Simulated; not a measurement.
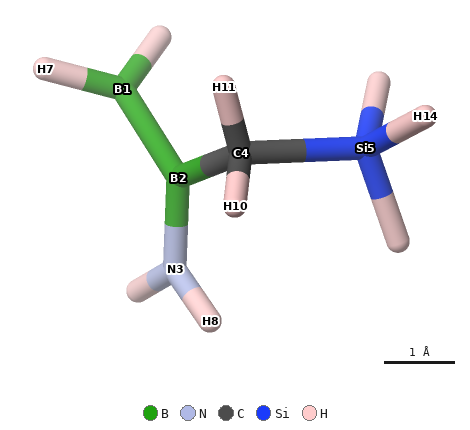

The starting structure (stick view, seen at a tilt; atoms are numbered from 1 in the order of the input).

Run report: CH₉B₂NSi, molecular dynamics

CH₉B₂NSi, computed with RKS BLYP/def2-SVP.

The geometry comes from this level: PBE0-D4/def2-TZVP. Figures and captions count atoms from 1; the log counts them from 0 in places.

What the program printed
```
Functional definition: BLYP
  name "BLYP"
  cite "Becke, Phys. Rev. A 38, 3098 (1988) doi:10.1103/PhysRevA.38.3098"
  cite "Lee, Yang & Parr, Phys. Rev. B 37, 785 (1988) doi:10.1103/PhysRevB.37.785"
  parameter beta = 0.0042
  parameter a = 0.04918
  parameter b = 0.132
  parameter c = 0.2533
  parameter d = 0.349
  exchange = b88_x(beta = beta)
  correlation = lyp_c(a = a, b = b, c = c, d = d)
1356 factors; their error is unknown
mean field evaluation 1: about -11881.8048 eV, gradient 7.7e1 eV
mean field evaluation 2: about -11846.3435 eV, gradient 1.3e2 eV
mean field evaluation 4: about -11895.8365 eV, gradient 9.4e0 eV
mean field evaluation 8: about -11896.0778 eV, gradient 1.1e-1 eV
mean field evaluation 16: about -11896.0095 eV, gradient 2.6e-4 eV
mean field -11896.00950661 eV, -437.1702859631 hartree, gradient 7.1e-5 eV, S^2 0.000000; 0 other end points of the search recorded, 0 dependent functions left out
the calculation of the forces begins
reference -11896.00991029 eV, -437.1703007981 hartree; 23, 23 occupied and 96, 96 virtual orbitals, 1356 factors
md step     0: t =     0.00 fs  T =   278.6 K  F+E_penalty+E_count = -11896.00950661 eV  E_kin = 0.504114 eV  (27 SCF iters)
these checks for a lower state are left out or cut short: starts, cluster_reference, orbital_swaps, neighbouring_geometries, increment
1356 factors; their error is unknown
mean field -11895.83549831 eV, -437.1638912760 hartree, gradient 9.4e-6 eV, S^2 0.000000; 0 other end points of the search recorded, 0 dependent functions left out
the calculation of the forces begins
reference -11895.83590218 eV, -437.1639061180 hartree; 23, 23 occupied and 96, 96 virtual orbitals, 1356 factors
md step     1: t =     2.00 fs  T =   213.1 K  F+E_penalty+E_count = -11895.83549831 eV  E_kin = 0.385659 eV  (30 SCF iters)
[... from here on the SCF iterations and repeated set-up lines of each step are left out, up to the last step ...]
md step     2: t =     4.00 fs  T =   215.2 K  F+E_penalty+E_count = -11895.85082459 eV  E_kin = 0.389473 eV  (30 SCF iters)
md step     3: t =     6.00 fs  T =   158.2 K  F+E_penalty+E_count = -11895.75540085 eV  E_kin = 0.286286 eV  (30 SCF iters)
md step     4: t =     8.00 fs  T =   141.6 K  F+E_penalty+E_count = -11895.66763927 eV  E_kin = 0.256203 eV  (31 SCF iters)
md step     5: t =    10.00 fs  T =   145.1 K  F+E_penalty+E_count = -11895.66383252 eV  E_kin = 0.262526 eV  (29 SCF iters)
md step     6: t =    12.00 fs  T =   153.6 K  F+E_penalty+E_count = -11895.67907757 eV  E_kin = 0.277993 eV  (31 SCF iters)
md step     7: t =    14.00 fs  T =   203.7 K  F+E_penalty+E_count = -11895.70020971 eV  E_kin = 0.368562 eV  (31 SCF iters)
md step     8: t =    16.00 fs  T =   217.8 K  F+E_penalty+E_count = -11895.71496215 eV  E_kin = 0.394081 eV  (30 SCF iters)
md step     9: t =    18.00 fs  T =   195.2 K  F+E_penalty+E_count = -11895.71777519 eV  E_kin = 0.353193 eV  (29 SCF iters)
md step    10: t =    20.00 fs  T =   198.7 K  F+E_penalty+E_count = -11895.71004048 eV  E_kin = 0.359496 eV  (30 SCF iters)
md step    11: t =    22.00 fs  T =   199.5 K  F+E_penalty+E_count = -11895.65307660 eV  E_kin = 0.360963 eV  (29 SCF iters)
md step    12: t =    24.00 fs  T =   222.1 K  F+E_penalty+E_count = -11895.65705894 eV  E_kin = 0.401946 eV  (31 SCF iters)
md step    13: t =    26.00 fs  T =   282.2 K  F+E_penalty+E_count = -11895.73322963 eV  E_kin = 0.510674 eV  (29 SCF iters)
md step    14: t =    28.00 fs  T =   213.8 K  F+E_penalty+E_count = -11895.55024567 eV  E_kin = 0.386948 eV  (30 SCF iters)
md step    15: t =    30.00 fs  T =   293.5 K  F+E_penalty+E_count = -11895.71357356 eV  E_kin = 0.531097 eV  (29 SCF iters)
md step    16: t =    32.00 fs  T =   285.1 K  F+E_penalty+E_count = -11895.65786613 eV  E_kin = 0.515954 eV  (30 SCF iters)
md step    17: t =    34.00 fs  T =   301.4 K  F+E_penalty+E_count = -11895.72932463 eV  E_kin = 0.545470 eV  (30 SCF iters)
md step    18: t =    36.00 fs  T =   238.0 K  F+E_penalty+E_count = -11895.55364796 eV  E_kin = 0.430712 eV  (29 SCF iters)
md step    19: t =    38.00 fs  T =   320.4 K  F+E_penalty+E_count = -11895.75013047 eV  E_kin = 0.579740 eV  (30 SCF iters)
md step    20: t =    40.00 fs  T =   260.4 K  F+E_penalty+E_count = -11895.60322684 eV  E_kin = 0.471196 eV  (30 SCF iters)
md step    21: t =    42.00 fs  T =   293.3 K  F+E_penalty+E_count = -11895.72130323 eV  E_kin = 0.530801 eV  (31 SCF iters)
md step    22: t =    44.00 fs  T =   280.2 K  F+E_penalty+E_count = -11895.71497979 eV  E_kin = 0.507087 eV  (30 SCF iters)
md step    23: t =    46.00 fs  T =   302.9 K  F+E_penalty+E_count = -11895.85848674 eV  E_kin = 0.548070 eV  (30 SCF iters)
md step    24: t =    48.00 fs  T =   221.3 K  F+E_penalty+E_count = -11895.75888571 eV  E_kin = 0.400492 eV  (30 SCF iters)
md step    25: t =    50.00 fs  T =   200.7 K  F+E_penalty+E_count = -11895.74167870 eV  E_kin = 0.363140 eV  (30 SCF iters)
md step    26: t =    52.00 fs  T =   215.7 K  F+E_penalty+E_count = -11895.80082551 eV  E_kin = 0.390286 eV  (31 SCF iters)
md step    27: t =    54.00 fs  T =   174.7 K  F+E_penalty+E_count = -11895.66112476 eV  E_kin = 0.316209 eV  (31 SCF iters)
md step    28: t =    56.00 fs  T =   187.7 K  F+E_penalty+E_count = -11895.66636148 eV  E_kin = 0.339681 eV  (29 SCF iters)
md step    29: t =    58.00 fs  T =   168.0 K  F+E_penalty+E_count = -11895.61835956 eV  E_kin = 0.303958 eV  (31 SCF iters)
these checks for a lower state are left out or cut short: starts, cluster_reference, orbital_swaps, neighbouring_geometries, increment
1356 factors; their error is unknown
mean field -11895.74951321 eV, -437.1607313819 hartree, gradient 9.5e-6 eV, S^2 0.000000; 0 other end points of the search recorded, 0 dependent functions left out
the calculation of the forces begins
reference -11895.74992252 eV, -437.1607464236 hartree; 23, 23 occupied and 96, 96 virtual orbitals, 1356 factors
1356 factors; their error is unknown
mean field evaluation 256: about -11895.8209 eV, gradient 1.7e-1 eV
mean field -11895.74951321 eV, -437.1607313819 hartree, gradient 1.0e-5 eV, S^2 0.000000; 1 other end points of the search recorded, 0 dependent functions left out
the calculation of the forces begins
reference -11895.74992252 eV, -437.1607464236 hartree; 23, 23 occupied and 96, 96 virtual orbitals, 1356 factors
md step    30: t =    60.00 fs  T =   225.9 K  F+E_penalty+E_count = -11895.74951321 eV  E_kin = 0.408794 eV  (30 SCF iters)
```

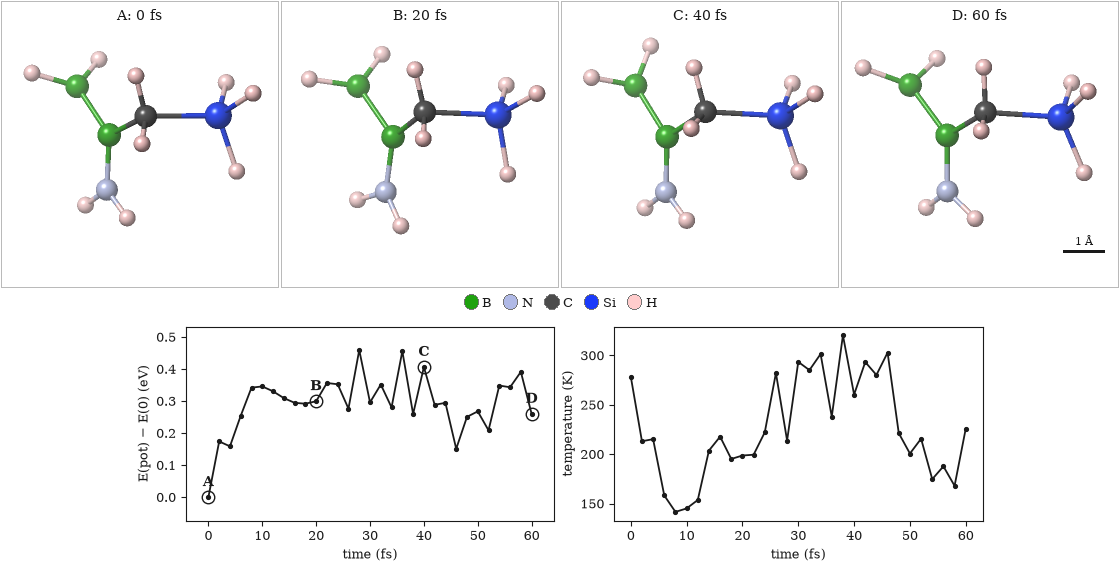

Frames of the molecular dynamics (ball-and-stick, seen at a tilt) above the curves, on which the letters mark them. The trajectory kept here has 31 frames over 60 fs. The temperature starts at 279 K, ranges from 142 to 320 K and averages 248 K over the second half. The potential energy ends 0.260 eV above its first value. After an unweighted best fit of the last frame on the first, the root-mean-square displacement is 0.21 Å, and H11 has moved furthest (0.41 Å).

```
Total energy: -11895.74992252 eV, -437.1607464236 hartree
Atom 0 at    -0.469070     0.766244     2.123254 Å, force     0.069984     0.725768     0.566799 eV/Å
Atom 1 at    -0.817851     0.297966     0.558208 Å, force    -0.483051    -1.146837    -0.001622 eV/Å
Atom 2 at    -1.776709     0.703412    -0.387276 Å, force    -0.574114     1.434747    -0.292806 eV/Å
Atom 3 at     0.087242    -0.969318     0.186580 Å, force     0.563160    -1.428007    -0.318513 eV/Å
Atom 4 at     1.330882    -0.736022    -1.238755 Å, force     0.151066     0.189528     0.017542 eV/Å
Atom 5 at     0.576100     1.433294     2.141812 Å, force    -0.199186    -0.227815     0.335868 eV/Å
Atom 6 at    -1.000078     0.524552     3.249055 Å, force     0.406440     0.011751    -1.016789 eV/Å
Atom 7 at    -1.841916     0.399533    -1.377510 Å, force     0.149446     0.026583     0.633717 eV/Å
Atom 8 at    -2.310559     1.587987    -0.227342 Å, force     0.271165    -0.848989    -0.211819 eV/Å
Atom 9 at    -0.464960    -1.928239    -0.124291 Å, force     0.066113     0.972166     0.496230 eV/Å
Atom 10 at     0.830664    -1.319737     0.971534 Å, force    -0.615540     0.249310    -0.176317 eV/Å
Atom 11 at     0.778203    -0.295559    -2.589509 Å, force     0.008778    -0.191007     0.320226 eV/Å
Atom 12 at     2.291118     0.306199    -0.771981 Å, force     0.214602     0.173052    -0.143163 eV/Å
Atom 13 at     2.088796    -2.031734    -1.367881 Å, force    -0.028863     0.059750    -0.209352 eV/Å
Dipole moment:    -0.310579     0.067796    -0.290568 e Å
```

Trajectory as extended XYZ (Å, eV, eV/Å), 7 of the 31 frames kept, from step=0 to step=30
```
14
Properties=species:S:1:pos:R:3:forces:R:3 step=0 time_fs=0.0 energy=-11896.00951 temperature=278.6
B    -0.1496    1.2154    1.7959   -0.0558  -0.0624  -0.1086
B    -0.6676    0.2874    0.5027    0.0241   0.0959   0.2031
N    -1.7707    0.5789   -0.3069    0.1666  -0.0360   0.1615
C     0.1942   -1.0013    0.1739    0.0045   0.1383   0.0240
Si    1.3251   -0.6690   -1.2849    0.1888   0.0132  -0.1920
H     0.7518    2.0035    1.7012    0.3077   0.2755  -0.0066
H    -0.5836    1.0612    2.9054   -0.1443  -0.0356   0.3931
H    -2.0457    0.0038   -1.0868   -0.2370  -0.3891  -0.5623
H    -2.3589    1.3841   -0.1855   -0.4377   0.5642   0.0610
H    -0.4480   -1.8487   -0.0949   -0.3181  -0.4181  -0.1002
H     0.8242   -1.3253    1.0085    0.2964  -0.1813   0.3976
H     0.5193   -0.4409   -2.5160   -0.1236   0.0390  -0.2276
H     2.1582    0.5400   -1.0455    0.1555   0.2010   0.0228
H     2.2383   -1.8179   -1.5384    0.1728  -0.2044  -0.0656
14
Properties=species:S:1:pos:R:3:forces:R:3 step=5 time_fs=10.0 energy=-11895.66383 temperature=145.1
B    -0.2177    1.1470    1.7725    1.1234   0.3539   0.8930
B    -0.6547    0.2894    0.4226   -0.5600  -0.3121   0.6210
N    -1.7923    0.6352   -0.3265    1.2483  -3.0292  -1.9777
C     0.2618   -1.0316    0.1685   -2.2556   0.2639   0.5767
Si    1.3110   -0.6567   -1.2427    1.8625  -0.2358  -1.8268
H     0.8103    1.8396    1.7089   -0.3730  -0.0406   0.0234
H    -0.6091    1.0264    2.9440   -0.1222   0.0000  -0.5342
H    -2.1816    0.0881   -1.1350    0.5581   0.4239   0.6909
H    -2.3975    1.3443   -0.0867   -1.7403   2.3371   0.8160
H    -0.4427   -1.8628   -0.0769    0.1518   0.0270  -0.1071
H     0.7823   -1.3430    1.0679    0.6007  -0.1017   0.5729
H     0.5148   -0.3994   -2.4756   -0.2837  -0.0678  -0.1441
H     2.1545    0.5612   -1.1031    0.0672   0.2664   0.2810
H     2.3139   -1.7542   -1.5989   -0.2772   0.1149   0.1152
14
Properties=species:S:1:pos:R:3:forces:R:3 step=10 time_fs=20.0 energy=-11895.71004 temperature=198.7
B    -0.2130    1.0759    1.8140   -0.2307   0.2962  -0.1600
B    -0.6856    0.2774    0.3833   -0.6412   0.0047   1.1091
N    -1.8366    0.6616   -0.3663    1.0000  -2.3017  -1.3027
C     0.2105   -1.0422    0.2375   -0.3662  -0.0546  -1.0911
Si    1.3389   -0.6761   -1.2419   -0.0205   1.2888  -0.2471
H     0.8199    1.7419    1.8200   -0.1512  -0.1576   0.2689
H    -0.8611    0.9534    2.8718    0.4388   0.0304  -0.3988
H    -2.2857    0.1161   -1.1642    0.6693   0.8667   1.1687
H    -2.3891    1.3871    0.0147   -1.0433   1.1576   0.1914
H    -0.3866   -1.9347   -0.1054    0.2308   0.2285   0.4734
H     0.8529   -1.2702    1.1072   -0.1341  -0.1724   0.1811
H     0.3747   -0.3778   -2.3822    0.3876  -0.2173   0.0178
H     2.1267    0.6441   -1.0023   -0.2851  -0.7362  -0.1232
H     2.2985   -1.7550   -1.5921    0.1457  -0.2332  -0.0874
14
Properties=species:S:1:pos:R:3:forces:R:3 step=15 time_fs=30.0 energy=-11895.71357 temperature=293.5
B    -0.2311    1.0058    1.8742   -0.7392  -0.1806  -0.5233
B    -0.7787    0.2667    0.4478    0.9641  -0.2227   0.3247
N    -1.8324    0.6628   -0.3830   -1.7949   1.3730   0.1338
C     0.1694   -1.0243    0.2646   -0.0035  -0.7655  -0.8677
Si    1.3606   -0.6745   -1.2467   -0.9039  -0.9608   0.3294
H     0.7964    1.5750    2.1305    0.2546   0.0974  -0.0645
H    -0.9790    0.7641    2.7866   -0.0265  -0.0249   0.6030
H    -2.3113    0.2450   -1.2021    0.6521  -0.2228   0.4449
H    -2.4293    1.4730   -0.0439    0.8857  -0.9545  -0.5739
H    -0.3218   -2.0347    0.0697    0.0135   0.8125  -0.0236
H     0.8075   -1.2247    1.1437    0.2179   0.1105   0.2570
H     0.4136   -0.4046   -2.3883    0.3221   0.0006  -0.1343
H     2.2020    0.4709   -0.9484    0.4514   0.7956   0.0561
H     2.3041   -1.8236   -1.5730   -0.2935   0.1421   0.0384
14
Properties=species:S:1:pos:R:3:forces:R:3 step=20 time_fs=40.0 energy=-11895.60323 temperature=260.4
B    -0.3209    0.9486    1.9568    0.0292  -0.5691  -0.0550
B    -0.8232    0.2467    0.5226    0.3611   0.9152  -0.7528
N    -1.8411    0.6714   -0.3636   -1.0551   2.3434   0.8328
C     0.1632   -1.0088    0.2135   -0.8619  -0.4302   0.9983
Si    1.3526   -0.6909   -1.2507    0.1721  -0.7344   0.2119
H     0.7156    1.4297    2.3249    0.3548   0.4673  -0.3684
H    -0.9306    0.5861    2.9074   -0.6181  -0.1801   0.7763
H    -2.0765    0.1780   -1.2197   -0.1772  -0.0174  -0.3282
H    -2.3942    1.6316   -0.2308    1.3949  -2.7213  -0.3931
H    -0.4738   -1.9680    0.2000    0.7910   0.7626  -0.3436
H     0.7914   -1.0889    1.1510    0.0153  -0.3255  -0.5536
H     0.6427   -0.3713   -2.5139   -0.2558   0.0732  -0.2315
H     2.2629    0.4476   -0.9377    0.0457   0.1446   0.0955
H     2.2248   -1.9108   -1.5403   -0.1961   0.2719   0.1114
14
Properties=species:S:1:pos:R:3:forces:R:3 step=25 time_fs=50.0 energy=-11895.74168 temperature=200.7
B    -0.4157    0.8398    2.0573    0.1320  -0.1356   0.2707
B    -0.8270    0.2708    0.5481   -0.1126  -0.1825   0.2828
N    -1.8222    0.6775   -0.3523   -0.6739   2.0126  -0.4422
C     0.1222   -0.9845    0.2051    0.3020  -1.1962   0.2127
Si    1.3459   -0.7173   -1.2505   -0.1232   1.3284   0.2640
H     0.6533    1.4194    2.1132    0.0055   0.1691   0.2902
H    -0.9591    0.5070    3.1192    0.2043   0.1890  -0.3763
H    -1.8800    0.2300   -1.2672   -0.1487   0.0499  -0.2645
H    -2.2636    1.6650   -0.3634    0.6776  -2.0652   0.2155
H    -0.4430   -1.9770    0.0304    0.4434   1.0542   0.1796
H     0.8878   -1.2144    1.0313   -0.7989   0.1196  -0.4956
H     0.7553   -0.3375   -2.5957   -0.0974  -0.0957   0.2455
H     2.2736    0.4676   -0.8504   -0.3496  -0.7102  -0.2559
H     2.0846   -1.9649   -1.4334    0.5394  -0.5375  -0.1266
14
Properties=species:S:1:pos:R:3:forces:R:3 step=30 time_fs=60.0 energy=-11895.74951 temperature=225.9
B    -0.4691    0.7662    2.1233    0.0700   0.7258   0.5668
B    -0.8179    0.2980    0.5582   -0.4831  -1.1468  -0.0016
N    -1.7767    0.7034   -0.3873   -0.5741   1.4347  -0.2928
C     0.0872   -0.9693    0.1866    0.5632  -1.4280  -0.3185
Si    1.3309   -0.7360   -1.2388    0.1511   0.1895   0.0175
H     0.5761    1.4333    2.1418   -0.1992  -0.2278   0.3359
H    -1.0001    0.5246    3.2491    0.4064   0.0118  -1.0168
H    -1.8419    0.3995   -1.3775    0.1494   0.0266   0.6337
H    -2.3106    1.5880   -0.2273    0.2712  -0.8490  -0.2118
H    -0.4650   -1.9282   -0.1243    0.0661   0.9722   0.4962
H     0.8307   -1.3197    0.9715   -0.6155   0.2493  -0.1763
H     0.7782   -0.2956   -2.5895    0.0088  -0.1910   0.3202
H     2.2911    0.3062   -0.7720    0.2146   0.1731  -0.1432
H     2.0888   -2.0317   -1.3679   -0.0289   0.0597  -0.2094
```

This output came from the following input.

The input
```yaml
crystal:
  periodic: [false, false, false]
  atoms:
    - {symbol: B, position_ang: [-0.149609, 1.215397, 1.795949]}
    - {symbol: B, position_ang: [-0.667594, 0.287387, 0.502673]}
    - {symbol: N, position_ang: [-1.770654, 0.578864, -0.306862]}
    - {symbol: C, position_ang: [0.194215, -1.001294, 0.173908]}
    - {symbol: Si, position_ang: [1.325108, -0.669012, -1.284893]}
    - {symbol: H, position_ang: [0.751754, 2.003468, 1.701164]}
    - {symbol: H, position_ang: [-0.583629, 1.061198, 2.905404]}
    - {symbol: H, position_ang: [-2.045708, 0.003766, -1.086808]}
    - {symbol: H, position_ang: [-2.358865, 1.384083, -0.185485]}
    - {symbol: H, position_ang: [-0.448033, -1.848694, -0.094870]}
    - {symbol: H, position_ang: [0.824242, -1.325301, 1.008523]}
    - {symbol: H, position_ang: [0.519330, -0.440921, -2.516030]}
    - {symbol: H, position_ang: [2.158172, 0.540006, -1.045470]}
    - {symbol: H, position_ang: [2.238271, -1.817947, -1.538402]}
basis:
  gaussian: {orbitals: def2-SVP}
hamiltonian: {xc: {name: BLYP}}
md: {timestep: 2 fs, n_steps: 30, ensemble: nvt_langevin, temperature: 300, initial_velocities: maxwell_boltzmann, friction: 0.01, seed: 611}
```

Run as:
```bash
dft run in.yaml --threads 4 --pin off --events-out ev --progress --plain --max-ram 10444MiB
```

Results in brief

```csv
quantity,value
outcome,finished
mean temperature over the second half,248 K
trajectory,"30 steps, 60 fs"
ensemble,nvt_langevin
temperature in the input,300 K
time step,2 fs
potential energy (last step),−11895.7499 eV
SCF solution under orbital rotations (last step),stable
largest force (length of the vector) (last step),1.573 eV/Å
dipole moment (last step),2.07 D
hardware,"4 threads of Arm Neoverse V2, 23 GiB of memory available, shared host"
wall time,32 s (CPU time 2 min)
peak memory,0.49 GiB
```

Notes

So short a trajectory is not equilibrated. The logged temperature at the start can lie below the typed one, since it is counted over all degrees of freedom.
